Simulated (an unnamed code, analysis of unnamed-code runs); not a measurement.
# TaAlO4 (C2/m), nudged elastic band: V_O hop (2.5 Å) (q = 0)

How high is the barrier when O changes place in TaAlO4 (C2/m)? The case: V_O hop (2.5 Å), charge 0, in a cell of 48 host atoms with 1 O taken out.

Program: the unnamed code. Level of theory: plane-wave PAW DFT, LDA; nudged elastic band between two relaxed defect structures. Results are calculated unless marked as measured.

### Step 1. Starting point

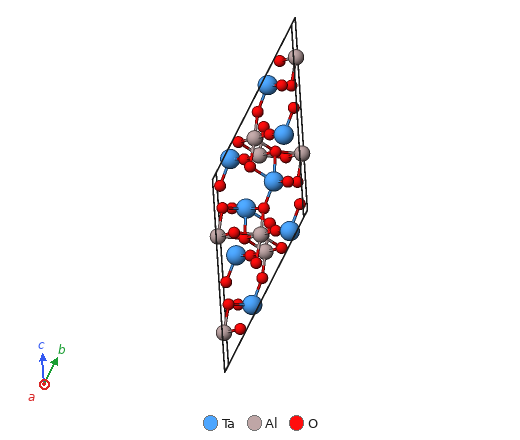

Start, viewed slightly off an axis; tantalum blue, aluminium light grey, oxygen red.

The cell holds 47 atoms: 8 Ta, 8 Al and 31 O. Cell: a = 7.420 Å, b = 11.800 Å, c = 12.622 Å, α = 35.2°, β = 95.8°, γ = 78.5°. It derives from TaAlO4 (space group C2/m). Nearest the centre at fractional (0.500, 0.500, 0.500): O30 at 1.26 Å, Ta6 at 1.63 Å, Ta3 at 1.64 Å, O24 at 2.60 Å, O21 at 2.60 Å, O17 at 2.60 Å, O20 at 2.60 Å, Al10 at 2.97 Å.

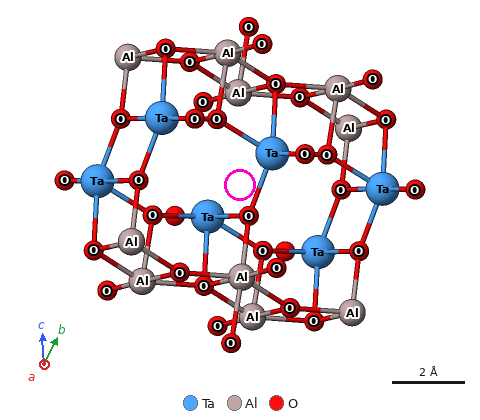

The atoms within 5 Å of the centre. A ring marks the middle of the ideal hop wherever no atom is near it.

The cell's shortest repeat is 7.4 Å.

### Step 2. Relaxation of the start point, charge 0

A barrier is counted from a minimum, so both ends are relaxed first. Small random displacements break the symmetry of the ideal sites, so that the defect can distort if it gains by it.

q0.start/input.yaml reads:

```yaml
crystal:
  lattice:
    - [-1.95138911, 3.74990733, 6.0985647]
    - [10.10038375, 0.0, 6.1005977]
    - [12.05177286, 3.74990733, 0.00203299]
  atoms:
    - { symbol: Ta, position: [0.06302152, 0.16895866, 0.43697848] }
    - { symbol: Ta, position: [0.06302152, 0.16895866, 0.93697848] }
    - { symbol: Ta, position: [0.56302152, 0.66895866, 0.43697848] }
    - { symbol: Ta, position: [0.56302152, 0.66895866, 0.93697848] }
    - { symbol: Ta, position: [0.43697848, 0.33104134, 0.06302152] }
    - { symbol: Ta, position: [0.43697848, 0.33104134, 0.56302152] }
    - { symbol: Ta, position: [0.93697848, 0.83104134, 0.06302152] }
    - { symbol: Ta, position: [0.93697848, 0.83104134, 0.56302152] }
    - { symbol: Al, position: [0.31007227, 0.51089678, 0.18992773] }
    - { symbol: Al, position: [0.31007227, 0.51089678, 0.68992773] }
    - { symbol: Al, position: [0.81007227, 0.01089678, 0.18992773] }
    - { symbol: Al, position: [0.81007227, 0.01089678, 0.68992773] }
    - { symbol: Al, position: [0.18992773, 0.98910322, 0.31007227] }
    - { symbol: Al, position: [0.18992773, 0.98910322, 0.81007227] }
    - { symbol: Al, position: [0.68992773, 0.48910322, 0.31007227] }
    - { symbol: Al, position: [0.68992773, 0.48910322, 0.81007227] }
    - { symbol: O, position: [0.27995597, 0.92200693, 0.22004403] }
    - { symbol: O, position: [0.27995597, 0.92200693, 0.72004403] }
    - { symbol: O, position: [0.77995597, 0.42200693, 0.22004403] }
    - { symbol: O, position: [0.77995597, 0.42200693, 0.72004403] }
    - { symbol: O, position: [0.22004403, 0.57799307, 0.27995597] }
    - { symbol: O, position: [0.22004403, 0.57799307, 0.77995597] }
    - { symbol: O, position: [0.72004403, 0.07799307, 0.27995597] }
    - { symbol: O, position: [0.72004403, 0.07799307, 0.77995597] }
    - { symbol: O, position: [0.40410017, 0.46192015, 0.09589983] }
    - { symbol: O, position: [0.90410017, 0.96192015, 0.09589983] }
    - { symbol: O, position: [0.90410017, 0.96192015, 0.59589983] }
    - { symbol: O, position: [0.09589983, 0.03807985, 0.40410017] }
    - { symbol: O, position: [0.09589983, 0.03807985, 0.90410017] }
    - { symbol: O, position: [0.59589983, 0.53807985, 0.40410017] }
    - { symbol: O, position: [0.59589983, 0.53807985, 0.90410017] }
    - { symbol: O, position: [0.30752488, 0.16616639, 0.19247512] }
    - { symbol: O, position: [0.30752488, 0.16616639, 0.69247512] }
    - { symbol: O, position: [0.80752488, 0.66616639, 0.19247512] }
    - { symbol: O, position: [0.80752488, 0.66616639, 0.69247512] }
    - { symbol: O, position: [0.19247512, 0.33383361, 0.30752488] }
    - { symbol: O, position: [0.19247512, 0.33383361, 0.80752488] }
    - { symbol: O, position: [0.69247512, 0.83383361, 0.30752488] }
    - { symbol: O, position: [0.69247512, 0.83383361, 0.80752488] }
    - { symbol: O, position: [0.06023121, 0.79760417, 0.43976879] }
    - { symbol: O, position: [0.06023121, 0.79760417, 0.93976879] }
    - { symbol: O, position: [0.56023121, 0.29760417, 0.43976879] }
    - { symbol: O, position: [0.56023121, 0.29760417, 0.93976879] }
    - { symbol: O, position: [0.43976879, 0.70239583, 0.06023121] }
    - { symbol: O, position: [0.43976879, 0.70239583, 0.56023121] }
    - { symbol: O, position: [0.93976879, 0.20239583, 0.06023121] }
    - { symbol: O, position: [0.93976879, 0.20239583, 0.56023121] }
basis:
  ecutwfc: 420
  xc_grid: 2
hamiltonian:
  xc: lda
kpoints:
  mp_grid: { grid: [1, 1, 1] }
scf:
  occupations: { method: fixed }
  max_iter: 60
output:
  forces: true
relax:
  f_tol: 0.02
  max_steps: 70
  random_displacement: { amplitude: 0.03, seed: 3758 }
```

Command:

```bash
$ dft run input.yaml --threads 4 --pin off --max-ram 7536MiB --backend cpu --events-out ev --progress --plain --runs-dir out
```

Numbers of over 12 decimals in the logs are rounded to 6 here.

Log:

```text
[... repeated set-up lines and file paths are left out, and long positions are rounded to six places ...]
The last accepted step is kept in <dir> (removed where the run ends without a failure and the disk answers)
Engine: dft, aarch64-unknown-linux-gnu
Pseudopotentials: kind: paw
Pseudopotential: Ta, paw, valence charge 13, recommended cutoff 420 eV (normal), Ta.paw
Pseudopotential: Al, paw, valence charge 3, recommended cutoff 420 eV (normal), Al.paw
Pseudopotential: O, paw, valence charge 6, recommended cutoff 420 eV (normal), O.paw
Functional definition: SPW92
  exchange = slater_x
  correlation = pw_c
Crystal: 47 atoms, lattice volume = 551.255 Å³
Basis set: ecut = 420 eV, 10815 PW (Γ), exchange–correlation on 100×160×180 points (8 copies of the dense FFT grid, shifted against one another)
Bands: 204, of which v1, the nominal top of the filled ones, is band 157 counted from 1 (156 counted from 0)
Symmetry: 1 space group operations
k-points: 1
Non-local potential: Ta, projectors of the file, l = 0: 3, l = 1: 2, l = 2: 2, l = 3: 1
Non-local potential: Al, projectors of the file, l = 0: 2, l = 1: 2, l = 2: 1
Non-local potential: O, projectors of the file, l = 0: 2, l = 1: 2, l = 2: 1
PAW form: soft (Blöchl's): semilocal exchange-correlation on the pseudo side does not see the compensation charge
PAW frozen core: Ta, regenerated for the run's functional, and the local potential with it (the file was generated under x = pbe(κ = 0.804, μ = 0.219515), c = pbe(β = 0.066725))
PAW frozen core: Al, regenerated for the run's functional, and the local potential with it (the file was generated under x = pbe(κ = 0.804, μ = 0.219515), c = pbe(β = 0.066725))
PAW frozen core: O, regenerated for the run's functional, and the local potential with it (the file was generated under x = pbe(κ = 0.804, μ = 0.219515), c = pbe(β = 0.066725))
PAW one-centre angular grid: Ta, 590 points (default); XC on 64 Gauss nodes
PAW one-centre angular grid: Al, 110 points (default); XC on 64 Gauss nodes
PAW one-centre angular grid: O, 110 points (default); XC on 64 Gauss nodes
Initial density: superposition of atomic densities (neutral atoms: chi_scale 0, normalization atom), corrected by the library's trained network
Initial wavefunctions: pseudopotential atomic-orbital guess
Functional: x = slater, c = lda
SCF iter   1: F=—  HF=-98838.416670 eV  |F-HF|=—  |Δ(HF+E_count)|=         —  Δρ=2.04e-2  dr2=2.39e0  ethr=1.77e-3  ⟨swp⟩=5.0  Hψ=656  notcnv=0  defer=45
preconditioner: auto → Resta (q_TF=auto, 2.484 Å⁻¹)  ε∞=4.7  [insulator: Δε(μ)=1.384 eV  Ē_g=12.968 eV  n_scr=128 (ndim 8)  ℏωp=25.0 eV  f_vac=0.093  ε∞_Penn≈4.7]
SCF iter   2: F=—  HF=-98837.892371 eV  |F-HF|=—  |Δ(HF+E_count)|=   5.24e-1  Δρ=7.05e-3  dr2=1.95e-1  ethr=7.60e-4  ⟨swp⟩=2.0  Hψ=327  notcnv=0  defer=45
SCF iter   3: F=—  HF=-98837.849465 eV  |F-HF|=—  |Δ(HF+E_count)|=   4.29e-2  Δρ=2.73e-3  dr2=4.43e-2  ethr=6.20e-5  ⟨swp⟩=2.0  Hψ=266  notcnv=0  defer=43
automatic band count: iteration 3 solves 202 bands in place of 204: the levels show a gap, and the empty bands left out lie too high to hold charge; the band table lists the bands solved (type scf.n_extra_bands for more)
SCF iter   4: F=—  HF=-98837.838099 eV  |F-HF|=—  |Δ(HF+E_count)|=   1.14e-2  Δρ=1.59e-3  dr2=1.42e-2  ethr=1.41e-5  ⟨swp⟩=3.0  Hψ=266  notcnv=0  defer=43
SCF iter   5: F=—  HF=-98837.834727 eV  |F-HF|=—  |Δ(HF+E_count)|=   3.37e-3  Δρ=3.04e-4  dr2=7.61e-4  ethr=4.52e-6  ⟨swp⟩=2.0  Hψ=265  notcnv=0  defer=43
SCF iter   6: F=—  HF=-98837.834659 eV  |F-HF|=—  |Δ(HF+E_count)|=   6.82e-5  Δρ=2.14e-4  dr2=2.44e-4  ethr=2.42e-7  ⟨swp⟩=2.0  Hψ=314  notcnv=0  defer=41
SCF iter   7: F=—  HF=-98837.834624 eV  |F-HF|=—  |Δ(HF+E_count)|=   3.54e-5  Δρ=5.81e-5  dr2=2.50e-5  ethr=7.76e-8  ⟨swp⟩=2.0  Hψ=297  notcnv=0  defer=41
SCF iter   8: F=-98837.834625 eV  HF=-98837.834626 eV  |F-HF|=1.56e-6  |Δ(HF+E_count)|=   2.36e-6  Δρ=2.71e-5  dr2=5.20e-6  ethr=3.18e-9  ⟨swp⟩=5.0  Hψ=626  notcnv=0
SCF 1 converged in 8 iterations: F = -98837.834625 eV  dr2 = 5.20e-6
  greatest PAW one-centre occupation: 1.000 electrons in one spin orbital (limit 2), on the Ta atom at site 7 (counted from 0), in its partial waves of l = 0
relax step   1: F+E_penalty+E_count = -98837.83462462 eV  Δ(F+E_penalty+E_count) = +0.000e0 eV  max|allowed force component| = 1.925e0 eV/Å  Δτ_max = 0.0000 Å  (8 SCF iters, dr2 threshold 1.00e-5 eV, accepted)
[... the SCF cycles and remarks between the steps are left out from here to the last step ...]
relax step   2: F+E_penalty+E_count = -98838.29466703 eV  Δ(F+E_penalty+E_count) = -4.600e-1 eV  max|allowed force component| = 6.988e-1 eV/Å  Δτ_max = 0.0664 Å  (6 SCF iters, dr2 threshold 1.00e-4 eV, accepted)
relax step   3: F+E_penalty+E_count = -98838.40206423 eV  Δ(F+E_penalty+E_count) = -1.074e-1 eV  max|allowed force component| = 2.742e-1 eV/Å  Δτ_max = 0.0855 Å  (6 SCF iters, dr2 threshold 3.05e-5 eV, accepted)
relax step   4: F+E_penalty+E_count = -98838.43255510 eV  Δ(F+E_penalty+E_count) = -3.049e-2 eV  max|allowed force component| = 2.331e-1 eV/Å  Δτ_max = 0.0516 Å  (7 SCF iters, dr2 threshold 9.90e-6 eV, accepted)
relax step   5: F+E_penalty+E_count = -98838.43783204 eV  Δ(F+E_penalty+E_count) = -5.277e-3 eV  max|allowed force component| = 7.947e-2 eV/Å  Δτ_max = 0.0162 Å  (5 SCF iters, dr2 threshold 8.36e-6 eV, accepted)
relax step   6: F+E_penalty+E_count = -98838.43921491 eV  Δ(F+E_penalty+E_count) = -1.383e-3 eV  max|allowed force component| = 1.190e-2 eV/Å  Δτ_max = 0.0055 Å  (6 SCF iters, dr2 threshold 7.34e-7 eV, accepted)
iter 1 solved again at ethr=3.83e-11 eV; its pass at ethr=3.10e-3 eV (dr2=1.20e-7 eV) is discarded
SCF iter   1: F=—  HF=-98838.439215 eV  |F-HF|=—  |Δ(HF+E_count)|=         —  Δρ=4.50e-6  dr2=1.20e-7  ethr=3.83e-11  ⟨swp⟩=1.0  Hψ=428  notcnv=0  defer=36
automatic band count: iteration 1 solves 202 bands in place of 204: the levels show a gap, and the empty bands left out lie too high to hold charge; the band table lists the bands solved (type scf.n_extra_bands for more)
SCF iter   2: F=-98838.439215 eV  HF=-98838.439215 eV  |F-HF|=1.49e-8  |Δ(HF+E_count)|=   1.12e-8  Δρ=2.46e-6  dr2=4.60e-8  ethr=3.18e-11  ⟨swp⟩=3.0  Hψ=613  notcnv=0
SCF 7 converged in 2 iterations: F = -98838.439215 eV  dr2 = 4.60e-8
relax step   7: F+E_penalty+E_count = -98838.43921494 eV  Δ(F+E_penalty+E_count) = -2.686e-8 eV  max|allowed force component| = 1.195e-2 eV/Å  Δτ_max = 0.0000 Å  (2 SCF iters, accepted)
SCF converged after 2 iterations
Free energy (F): -98838.439215 eV
Harris-Foulkes:  -98838.439215 eV  (|F-HF|=1.49e-8)
Internal energy: -98838.439215 eV  (E = F + TS)
E sigma→0 (E₀):  -98838.439215 eV
Fermi energy:    8.897555 eV
--- Per-component energies (eV) ---
  E_band       = -2142.329258
  E_kinetic    = 8568.086073
  E_local      = -21640.915122  (includes V_loc(G=0)·N_el)
  E_nonlocal   = 1795.944008
  E_hartree    = 8017.766195
  E_xc         = -4301.651903
  E_vxc        = -4763.443980  (∫ρ·V_xc dr)
  E_paw        = -73316.178759  (= ΣΔE_a)
  E_vpaw       = -2137.612363  (= ΣTr[D̂ρ^β])
  E_aug_tail   = 0.079641  (compensation charges beyond the density's cutoff)
  E_ewald      = -17967.090869
  E_core_change = 5.521521  (= ΣΔE_core)
  E_smearing   = -0.000000  (= −TS)
  E_closure    = -0.000000  (closes the sum)
  Σ components = -98838.439215   (vs F -98838.439215, Δ=0.00e0)
--- Forces (eV/Å), atoms counted from 1 ---
  atom   1  Ta    -0.00733010     0.00067834    -0.00558475
  atom   2  Ta     0.00714062    -0.00121379     0.01194470
  atom   3  Ta     0.00551340     0.00313828    -0.00256416
  [... 2 atoms left out ...]
  atom   6  Ta    -0.00205980    -0.00023501     0.00018710
  [... 3 atoms left out ...]
  atom  10  Al    -0.00396996    -0.00059751    -0.00281022
  [... 4 atoms left out ...]
  atom  15  Al    -0.00618276     0.00024233    -0.00137943
  [... 1 atom left out ...]
  atom  17  O     -0.00279551     0.00173705     0.00022347
  [... 2 atoms left out ...]
  atom  20  O     -0.00655462    -0.00094593     0.00193310
  atom  21  O     -0.00085266    -0.00107583     0.00138414
  [... 2 atoms left out ...]
  atom  24  O      0.00200674     0.00197648     0.00190017
  [... 5 atoms left out ...]
  atom  30  O     -0.00303113     0.00104454     0.00334711
  [... 14 atoms left out ...]
  atom  45  O      0.00006085    -0.00130793     0.00432581
  [... 2 atoms left out ...]
  max |Σ_I F_I| component: 3.78e-5 eV/Å
--- Relaxed structure (7 steps of the walk, 7 accepted, 0 SCFs on fresh bases) ---
  F+E_penalty+E_count = -98838.43921494 eV   max|allowed force component| = 1.195e-2 eV/Å
  atoms:
    - { symbol: Ta, position: [0.063716, 0.168855, 0.436409] }
    - { symbol: Ta, position: [0.063341, 0.167708, 0.936812] }
    - { symbol: Ta, position: [0.562954, 0.668226, 0.437184] }
    [... 2 atoms left out ...]
    - { symbol: Ta, position: [0.435329, 0.335344, 0.564779] }
    [... 3 atoms left out ...]
    - { symbol: Al, position: [0.314491, 0.506388, 0.685737] }
    [... 4 atoms left out ...]
    - { symbol: Al, position: [0.689405, 0.489347, 0.310651] }
    [... 1 atom left out ...]
    - { symbol: O, position: [0.281178, 0.921675, 0.219121] }
    [... 2 atoms left out ...]
    - { symbol: O, position: [0.781019, 0.421824, 0.719002] }
    - { symbol: O, position: [0.219216, 0.575583, 0.285848] }
    [... 2 atoms left out ...]
    - { symbol: O, position: [0.714264, 0.080530, 0.780858] }
    [... 5 atoms left out ...]
    - { symbol: O, position: [0.592822, 0.535044, 0.407223] }
    [... 14 atoms left out ...]
    - { symbol: O, position: [0.438782, 0.697887, 0.561411] }
    [... 2 atoms left out ...]
```

The job ended after 14 s (4 threads of Arm Neoverse V2, shared host; peak memory 0.65 GiB; 53 s of CPU time).

Relaxation path:

| step | energy less that of the first step (eV) | largest force component (eV/Å) |
| --- | --- | --- |
| 1 | 0.0000 | 1.9252 |
| 2 | -0.4600 | 0.6988 |
| 3 | -0.5674 | 0.2742 |
| 4 | -0.5979 | 0.2331 |
| 5 | -0.6032 | 0.0795 |
| 6 | -0.6046 | 0.0119 |
| 7 | -0.6046 | 0.0119 |

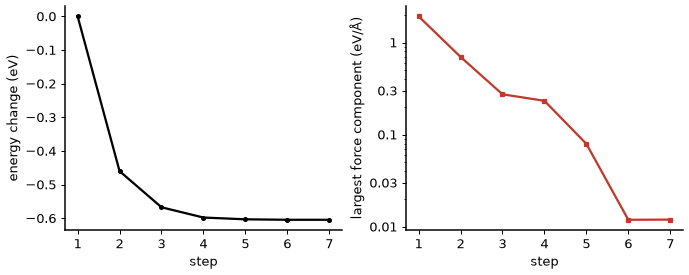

Energy and largest force along the relaxation.

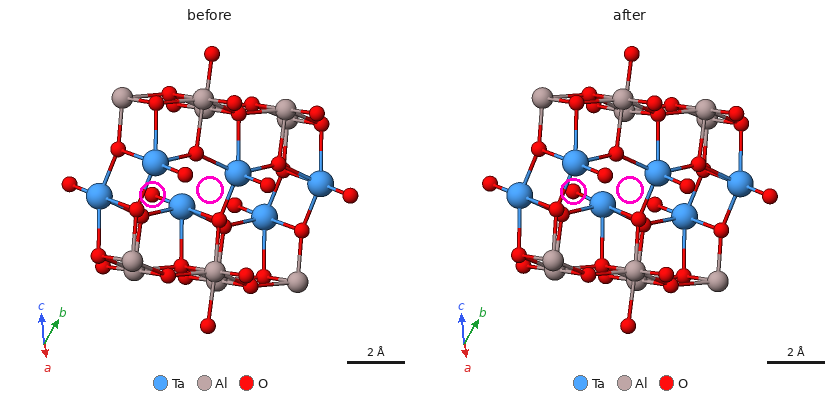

Before and after: the atoms that start within 5 Å of the centre. O33, which moves most, is ringed if it is among them. A ring with no atom in it marks the middle of the ideal hop.

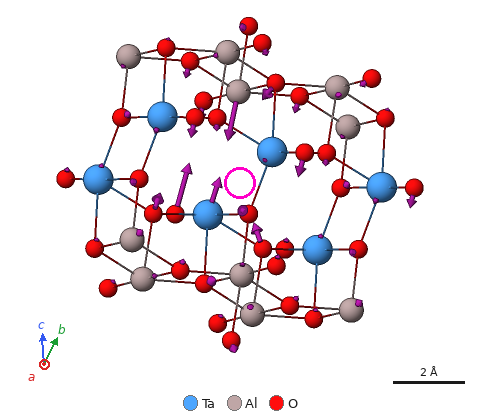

Displacements in the relaxation from the typed sites near the centre, exaggerated; the longest in the cell stands for 0.12 Å. A ring marks the middle of the ideal hop wherever no atom is near it.

The atoms that moved most (Å, from the sites as typed, ahead of the random displacement):

| atom | dx | dy | dz | length |
| --- | --- | --- | --- | --- |
| O33 | 0.115 | 0.000 | 0.016 | 0.116 |
| Al10 | -0.104 | 0.000 | -0.002 | 0.105 |
| Ta6 | 0.068 | 0.000 | 0.015 | 0.070 |
| O21 | 0.048 | 0.018 | -0.021 | 0.056 |
| O24 | 0.048 | -0.019 | -0.021 | 0.056 |
| O38 | -0.046 | 0.000 | -0.005 | 0.046 |
| O45 | -0.029 | 0.000 | -0.035 | 0.046 |
| O30 | 0.013 | 0.000 | -0.039 | 0.041 |

Neighbours of O30 at the end:

| atom | distance (Å) |
| --- | --- |
| Al15 | 1.840 |
| Ta3 | 1.874 |
| Ta6 | 2.187 |
| O42 | 2.520 |
| O34 | 2.690 |
| O21 | 2.771 |
| O24 | 2.771 |
| O44 | 2.880 |
| O47 | 2.880 |
| O38 | 2.893 |

This step gave:

| Quantity | Value |
| --- | --- |
| free energy | -98838.4392 eV |
| largest move from the ideal geometry of this structure, a common shift of the far atoms taken out | 0.1213 Å |

The relaxation gained 0.605 eV and ended with a largest force component of 0.012 eV/Å.

(Part 1 of 4 ends here.)

[Logs are printed without paths, hosts, clocks, repeated set-up lines and the standing remarks that a program may print on its own settings, such as how far it seeks lower states.]

[Hosts, paths, dates, database ids (printed as entryN), source tags and the programs' standing remarks are cut or masked in the printed files.]
